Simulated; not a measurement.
# CH₂N+ (triplet): one geometry, many settings

Aim: run CH₂N+ (triplet) at one geometry under a spread of methods and options, and see what each costs and gives.

The runs use an electronic-structure code, Gaussian basis; the settings change from run to run.

22 further runs of the same task are left out: 10 that didn't finish, 12 set aside as unsound or not needed.

## Step 1: The system

The geometry is a PBE0/def2-TZVP stationary point (not a proven minimum) of the parent state, kept for this charge and spin.

4 atoms, charge 1, spin multiplicity 3.

Atoms are counted from 1 here; the program's logs count them from 0.

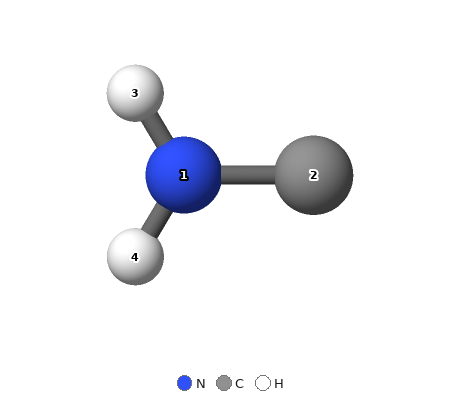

The geometry (nitrogen blue, carbon grey, hydrogen white); atoms are numbered from 1 in the order of the file.

## Step 2: MP2 on ROHF/6-31G

Contents of in.yaml:

```yaml
crystal:
  periodic: [false, false, false]
  atoms:
    - {symbol: N, position_ang: [0.000000, 0.000000, 0.548062]}
    - {symbol: C, position_ang: [0.000000, 0.000000, -0.817088]}
    - {symbol: H, position_ang: [0.000000, 0.863263, 1.060214]}
    - {symbol: H, position_ang: [0.000000, -0.863263, 1.060214]}
basis:
  gaussian: {orbitals: 6-31G}
total_charge: 1
magnetization: {spin_polarized: false, initial_magnetization: 2}
correlation: {method: mp2, electrons: outside_noble_gas}
```

The run is started by

```sh
$ dft run in.yaml --threads 1 --pin off --events-out ev --progress --plain --max-ram 2393MiB
```

The program printed:

```text
Functional definition: HF
  name "HF"
  cite "Fock, Z. Phys. 61, 126 (1930) doi:10.1007/BF01340294"
  parent pbe
  exchange = exact_x
  correlation = 0
323 factors; integrals over basis functions are off by at most 2.2e-4 eV
mean field evaluation 1: about -2526.4523 eV, gradient 3.7e1 eV
mean field evaluation 2: about -2526.4570 eV, gradient 3.7e1 eV
mean field evaluation 4: about -2530.2056 eV, gradient 3.9e0 eV
mean field evaluation 8: about -2530.3139 eV, gradient 1.1e-3 eV
mean field evaluation 16: about -2528.7663 eV, gradient 7.7e-5 eV
mean field evaluation 32: about -2530.3139 eV, gradient 1.9e-6 eV
mean field -2530.31394329 eV, -92.9873223075 hartree, gradient 1.9e-6 eV, S^2 2.000000; 5 other end points of the search recorded, 0 dependent functions left out
mean field evaluation 64: about -2528.8512 eV, gradient 2.0e-2 eV
2 core orbitals not correlated: weight in the atoms' cores, before any rotation towards them, 1.000 or more for the frozen orbitals, at most 0.000 for the correlated occupied ones
reference -2530.31394329 eV, -92.9873223075 hartree; 6, 4 occupied and 14, 16 virtual orbitals, 323 factors
second order -4.25180906 eV of doubles, -0.05095806 eV of singles
Total energy: -2534.61671041 eV, -93.1454460827 hartree
```

It took 0.21 s on 1 thread of Arm Neoverse V2, shared host.

## Step 3: CASSCF(10,6)/STO-3G

in.yaml: that of step 2 with these lines changed.

```diff
@@ -8,5 +8,6 @@
 basis:
-  gaussian: {orbitals: 6-31G}
+  gaussian: {orbitals: STO-3G}
 total_charge: 1
 magnetization: {spin_polarized: false, initial_magnetization: 2}
-correlation: {method: mp2, electrons: outside_noble_gas}
+correlation: {active_space: {window: {electrons: 10, orbitals: 6}, states: [{multiplicity: 3, weights: [1, 1, 1]}], root: 2}}
+output: {forces: true}
```

Launched as before.

The program printed (excerpt; [...] marks lines left out):

```text
Functional definition: HF
  name "HF"
  cite "Fock, Z. Phys. 61, 126 (1930) doi:10.1007/BF01340294"
  parent pbe
[...]
188 factors; integrals over basis functions are off by at most 2.1e-8 eV
[...]
mean field -2500.38306525 eV, -91.8873828274 hartree, gradient 2.8e-6 eV, S^2 2.000000; 3 other end points of the search recorded, 0 dependent functions left out
reference -2500.38306525 eV, -91.8873828274 hartree; 8, 6 occupied and 4, 6 virtual orbitals, 188 factors
state -2499.11485073 eV, -91.8407768033 hartree
state -2498.30822217 eV, -91.8111337505 hartree
state -2493.42892396 eV, -91.6318228487 hartree
[...]
Total energy: -2493.42892396 eV, -91.6318228487 hartree
Atom 0 at     0.000000     0.000000     0.548062 Å, force     0.000000    -0.000000     0.171809 eV/Å
Atom 1 at     0.000000     0.000000    -0.817088 Å, force     0.000000     0.000000    -4.985751 eV/Å
Atom 2 at     0.000000     0.863263     1.060214 Å, force    -0.000000     2.944163     2.406971 eV/Å
Atom 3 at     0.000000    -0.863263     1.060214 Å, force     0.000000    -2.944163     2.406971 eV/Å
Dipole moment:    -0.000000    -0.000000     0.446902 e Å
```

Wall time 0.15 s (1 thread of Arm Neoverse V2, shared host).

From the report: 36 determinants; active occupations (of the averaged states) 2.00, 2.00, 1.99, 1.34, 1.33, 1.33.

## Step 4: MRCISD+Q(6,4)/6-31G

Contents of in.yaml:

```yaml
crystal:
  periodic: [false, false, false]
  atoms:
    - {symbol: N, position_ang: [0.000000, 0.000000, 0.548062]}
    - {symbol: C, position_ang: [0.000000, 0.000000, -0.817088]}
    - {symbol: H, position_ang: [0.000000, 0.863263, 1.060214]}
    - {symbol: H, position_ang: [0.000000, -0.863263, 1.060214]}
basis:
  gaussian: {orbitals: 6-31G}
total_charge: 1
magnetization: {spin_polarized: false, initial_magnetization: 2}
correlation: {method: fic_mrcisd_q, electrons: all, active_space: {window: {electrons: 6, orbitals: 4}, states: [{multiplicity: 3, weights: [1, 0.5]}], root: 1}}
```

The command is unchanged.

The program printed (excerpt; [...] marks lines left out):

```text
Functional definition: HF
  name "HF"
  cite "Fock, Z. Phys. 61, 126 (1930) doi:10.1007/BF01340294"
  parent pbe
[...]
515 factors; integrals over basis functions are off by at most 2.0e-7 eV
[...]
mean field -2530.31408527 eV, -92.9873275252 hartree, gradient 1.9e-6 eV, S^2 2.000000; 5 other end points of the search recorded, 0 dependent functions left out
reference -2530.31408527 eV, -92.9873275252 hartree; 8, 6 occupied and 14, 16 virtual orbitals, 515 factors
state -2529.95957206 eV, -92.9742994052 hartree
state -2527.50073268 eV, -92.8839387243 hartree
contracted CI cycle   1: correlation 0.00000000 eV, 0.0000000000 hartree, residual 1.94e1 eV
contracted CI cycle   2: correlation -4.57516801 eV, -0.1681343233 hartree, residual 4.11e0 eV
contracted CI cycle   3: correlation -4.91662387 eV, -0.1806825946 hartree, residual 1.50e0 eV
[...]
contracted CI cycle   2: correlation -4.57010879 eV, -0.1679484003 hartree, residual 4.63e0 eV
contracted CI cycle   3: correlation -4.97191871 eV, -0.1827146426 hartree, residual 1.55e0 eV
contracted CI cycle   4: correlation -5.02192249 eV, -0.1845522476 hartree, residual 6.26e-1 eV
contracted CI cycle   5: correlation -5.02940706 eV, -0.1848273005 hartree, residual 2.22e-1 eV
contracted CI cycle   6: correlation -5.03022225 eV, -0.1848572581 hartree, residual 6.52e-2 eV
contracted CI cycle   7: correlation -5.03028929 eV, -0.1848597219 hartree, residual 1.78e-2 eV
contracted CI cycle   8: correlation -5.03029429 eV, -0.1848599055 hartree, residual 5.49e-3 eV
contracted CI cycle   9: correlation -5.03029480 eV, -0.1848599244 hartree, residual 1.76e-3 eV
contracted CI cycle  10: correlation -5.03029486 eV, -0.1848599263 hartree, residual 5.98e-4 eV
state -2527.50073268 eV, -92.8839387243 hartree; corrected -2533.09665991 eV, -93.0895852572 hartree
Total energy: -2533.09665991 eV, -93.0895852572 hartree
```

Wall time 0.54 s (1 thread of Arm Neoverse V2, shared host).

From the report: 4 determinants; active occupations (of the averaged states) 2.00, 1.67, 1.33, 1.00.

## Step 5: CASSCF(4,3)/cc-pVDZ

Contents of in.yaml:

```yaml
crystal:
  periodic: [false, false, false]
  atoms:
    - {symbol: N, position_ang: [0.000000, 0.000000, 0.548062]}
    - {symbol: C, position_ang: [0.000000, 0.000000, -0.817088]}
    - {symbol: H, position_ang: [0.000000, 0.863263, 1.060214]}
    - {symbol: H, position_ang: [0.000000, -0.863263, 1.060214]}
basis:
  gaussian: {orbitals: cc-pVDZ}
total_charge: 1
magnetization: {spin_polarized: false, initial_magnetization: 2}
correlation: {active_space: {window: {electrons: 4, orbitals: 3}}}
```

Launched as before.

The program printed:

```text
Functional definition: HF
  name "HF"
  cite "Fock, Z. Phys. 61, 126 (1930) doi:10.1007/BF01340294"
  parent pbe
  exchange = exact_x
  correlation = 0
355 factors; integrals over basis functions are off by at most 1.3e-3 eV
mean field evaluation 1: about -2527.0940 eV, gradient 3.9e1 eV
mean field evaluation 2: about -2527.0941 eV, gradient 3.9e1 eV
mean field evaluation 4: about -2531.2260 eV, gradient 4.4e0 eV
mean field evaluation 8: about -2531.3695 eV, gradient 1.5e-1 eV
mean field evaluation 16: about -2530.0261 eV, gradient 1.5e-1 eV
mean field evaluation 32: about -2530.0216 eV, gradient 2.5e-1 eV
mean field -2531.36975045 eV, -93.0261225050 hartree, gradient 2.3e-6 eV, S^2 2.000000; 5 other end points of the search recorded, 0 dependent functions left out
reference -2531.36975045 eV, -93.0261225050 hartree; 8, 6 occupied and 30, 32 virtual orbitals, 355 factors
state -2531.36975045 eV, -93.0261225050 hartree
Total energy: -2531.36975045 eV, -93.0261225050 hartree
```

Run time: 0.27 s. Hardware: 1 thread of Arm Neoverse V2, shared host.

From the report: 9 determinants; active occupations 2.00, 1.00, 1.00. With so small a space the active step adds no correlation: the energy is the mean field's.

## Step 6: BCCD on ROHF/cc-pVDZ

in.yaml: that of step 5 with these lines changed.

```diff
@@ -8,5 +8,5 @@
 basis:
-  gaussian: {orbitals: cc-pVDZ}
+  gaussian: {orbitals: cc-pVDZ, point_charges: [{charge: 0.50, position_ang: [3.938, -0.804, 0.860]}]}
 total_charge: 1
 magnetization: {spin_polarized: false, initial_magnetization: 2}
-correlation: {active_space: {window: {electrons: 4, orbitals: 3}}}
+correlation: {method: bccd, electrons: outside_noble_gas}
```

Launched as before.

The program printed (excerpt; [...] marks lines left out):

```text
Functional definition: HF
  name "HF"
  cite "Fock, Z. Phys. 61, 126 (1930) doi:10.1007/BF01340294"
  parent pbe
[...]
355 factors; integrals over basis functions are off by at most 1.3e-3 eV
[...]
mean field -2529.71896605 eV, -92.9654572973 hartree, gradient 9.9e-7 eV, S^2 2.000000; 6 other end points of the search recorded, 0 dependent functions left out
[...]
determinant -2529.71896605 eV, -92.9654572973 hartree, with singles and doubles -2536.81465659 eV, -93.2262191151 hartree
determinant -2528.24472110 eV, -92.9112797947 hartree, with singles and doubles -2534.90783630 eV, -93.1561447616 hartree
determinant -2528.11793914 eV, -92.9066206434 hartree, with singles and doubles -2535.13972292 eV, -93.1646664380 hartree
determinant -2527.59426847 eV, -92.8873761014 hartree, with singles and doubles -2534.23067161 eV, -93.1312594185 hartree
determinant -2527.32734235 eV, -92.8775667474 hartree, with singles and doubles -2533.92410621 eV, -93.1199933479 hartree
2 core orbitals not correlated: weight in the atoms' cores, before any rotation towards them, 1.000 or more for the frozen orbitals, at most 0.000 for the correlated occupied ones
reference -2529.71896605 eV, -92.9654572973 hartree; 6, 4 occupied and 30, 32 virtual orbitals, 355 factors
second order -6.33259581 eV of doubles, -0.06385376 eV of singles
cycle   1  -7.07586979 eV  change    2.0e-2 eV  update   2.7e-2
[...]
cycle  12  -7.08806261 eV  change    1.2e-5 eV  update   7.3e-6
Total energy: -2536.80702866 eV, -93.2259387937 hartree
```

Wall time 1.5 s (1 thread of Arm Neoverse V2, shared host).

From the report: correlation -7.0881 eV; largest double amplitude 0.12.

## Step 7: CCSD(T) on ROHF/def2-mTZVP

in.yaml: that of step 6 with these lines changed.

```diff
@@ -8,5 +8,5 @@
 basis:
-  gaussian: {orbitals: cc-pVDZ, point_charges: [{charge: 0.50, position_ang: [3.938, -0.804, 0.860]}]}
+  gaussian: {orbitals: def2-mTZVP}
 total_charge: 1
 magnetization: {spin_polarized: false, initial_magnetization: 2}
-correlation: {method: bccd, electrons: outside_noble_gas}
+correlation: {method: ccsd_t, electrons: outside_noble_gas}
```

Same command.

The program printed (excerpt; [...] marks lines left out):

```text
Functional definition: HF
  name "HF"
  cite "Fock, Z. Phys. 61, 126 (1930) doi:10.1007/BF01340294"
  parent pbe
[...]
402 factors; integrals over basis functions are off by at most 1.5e-3 eV
[...]
mean field -2531.78698249 eV, -93.0414554997 hartree, gradient 2.0e-6 eV, S^2 2.000000; 6 other end points of the search recorded, 0 dependent functions left out
[...]
determinant -2531.78698249 eV, -93.0414554997 hartree, with singles and doubles -2538.96887586 eV, -93.3053852129 hartree
determinant -2530.48040806 eV, -92.9934397748 hartree, with singles and doubles -2537.21683419 eV, -93.2409988691 hartree
determinant -2529.63076181 eV, -92.9622158512 hartree, with singles and doubles -2536.33581716 eV, -93.2086220906 hartree
determinant -2529.51753213 eV, -92.9580547373 hartree, with singles and doubles -2536.19435926 eV, -93.2034236084 hartree
2 core orbitals not correlated: weight in the atoms' cores, before any rotation towards them, 1.000 or more for the frozen orbitals, at most 0.000 for the correlated occupied ones
reference -2531.78698249 eV, -93.0414554997 hartree; 6, 4 occupied and 36, 38 virtual orbitals, 402 factors
second order -6.46334664 eV of doubles, -0.06507720 eV of singles
cycle   1  -7.16950464 eV  change   -1.4e-1 eV  update   1.4e-2
[...]
cycle  11  -7.18450068 eV  change    7.4e-6 eV  update   3.9e-6
perturbative correction -0.29489460 eV, -0.0108371768 hartree
Total energy: -2539.26637777 eV, -93.3163182065 hartree
```

Run time: 1.7 s. Hardware: 1 thread of Arm Neoverse V2, shared host.

From the report: correlation -7.4794 eV; T1 0.044; largest double amplitude 0.12.

## Step 8: CISD/def2-mTZVP

in.yaml: that of step 7 with these lines changed.

```diff
@@ -11,2 +11,4 @@
 magnetization: {spin_polarized: false, initial_magnetization: 2}
-correlation: {method: ccsd_t, electrons: outside_noble_gas}
+correlation: {active_space: {ras: {orbitals: [4, 2, 36], electrons: 10, max_holes: 2, max_particles: 2}, fixed_orbitals: true}}
+scf: {lower_state_search: full}
+output: {forces: true}
```

Same command.

The program printed (excerpt; [...] marks lines left out):

```text
Functional definition: HF
  name "HF"
  cite "Fock, Z. Phys. 61, 126 (1930) doi:10.1007/BF01340294"
  parent pbe
[...]
402 factors; integrals over basis functions are off by at most 1.5e-3 eV
[...]
mean field -2531.78698249 eV, -93.0414554997 hartree, gradient 2.0e-6 eV, S^2 2.000000; 11 other end points of the search recorded, 0 dependent functions left out
reference -2531.78698249 eV, -93.0414554997 hartree; 8, 6 occupied and 36, 38 virtual orbitals, 402 factors
state -2538.49978180 eV, -93.2881463240 hartree
[...]
Total energy: -2538.49978180 eV, -93.2881463240 hartree
Atom 0 at     0.000000     0.000000     0.548062 Å, force    -0.000000     0.000000    -6.425548 eV/Å
Atom 1 at     0.000000     0.000000    -0.817088 Å, force     0.000000    -0.000000     5.920766 eV/Å
Atom 2 at     0.000000     0.863263     1.060214 Å, force     0.000000     0.840935     0.252391 eV/Å
Atom 3 at     0.000000    -0.863263     1.060214 Å, force     0.000000    -0.840935     0.252391 eV/Å
Dipole moment:    -0.000000    -0.000000     0.113599 e Å
```

Run time: 3 s. Hardware: 1 thread of Arm Neoverse V2, shared host.

From the report: 49,338 determinants.

## Step 9: CISDT/STO-3G

Contents of in.yaml:

```yaml
crystal:
  periodic: [false, false, false]
  atoms:
    - {symbol: N, position_ang: [0.000000, 0.000000, 0.548062]}
    - {symbol: C, position_ang: [0.000000, 0.000000, -0.817088]}
    - {symbol: H, position_ang: [0.000000, 0.863263, 1.060214]}
    - {symbol: H, position_ang: [0.000000, -0.863263, 1.060214]}
basis:
  gaussian: {orbitals: STO-3G, point_charges: [{charge: 0.50, position_ang: [3.210, 0.500, -0.612]}]}
total_charge: 1
magnetization: {spin_polarized: false, initial_magnetization: 2}
correlation: {active_space: {ras: {orbitals: [6, 2, 4], electrons: 14, max_holes: 3, max_particles: 3}, fixed_orbitals: true}}
scf: {lower_state_search: light}
```

Launched as before.

The program printed:

```text
Functional definition: HF
  name "HF"
  cite "Fock, Z. Phys. 61, 126 (1930) doi:10.1007/BF01340294"
  parent pbe
  exchange = exact_x
  correlation = 0
159 factors; integrals over basis functions are off by at most 3.0e-5 eV
mean field evaluation 1: about -2496.7619 eV, gradient 1.7e1 eV
mean field evaluation 2: about -2496.8092 eV, gradient 1.7e1 eV
mean field evaluation 4: about -2498.2913 eV, gradient 2.2e0 eV
mean field evaluation 8: about -2498.3358 eV, gradient 5.3e-2 eV
mean field evaluation 16: about -2496.6729 eV, gradient 8.8e-2 eV
mean field -2498.33584628 eV, -91.8121489180 hartree, gradient 1.8e-6 eV, S^2 2.000000; 2 other end points of the search recorded, 0 dependent functions left out
reference -2498.33584628 eV, -91.8121489180 hartree; 8, 6 occupied and 4, 6 virtual orbitals, 159 factors
state -2501.83010334 eV, -91.9405604964 hartree
Total energy: -2501.83010334 eV, -91.9405604964 hartree
```

Run time: 0.27 s. Hardware: 1 thread of Arm Neoverse V2, shared host.

From the report: 44,080 determinants.

(Part 1 of 2 ends here.)
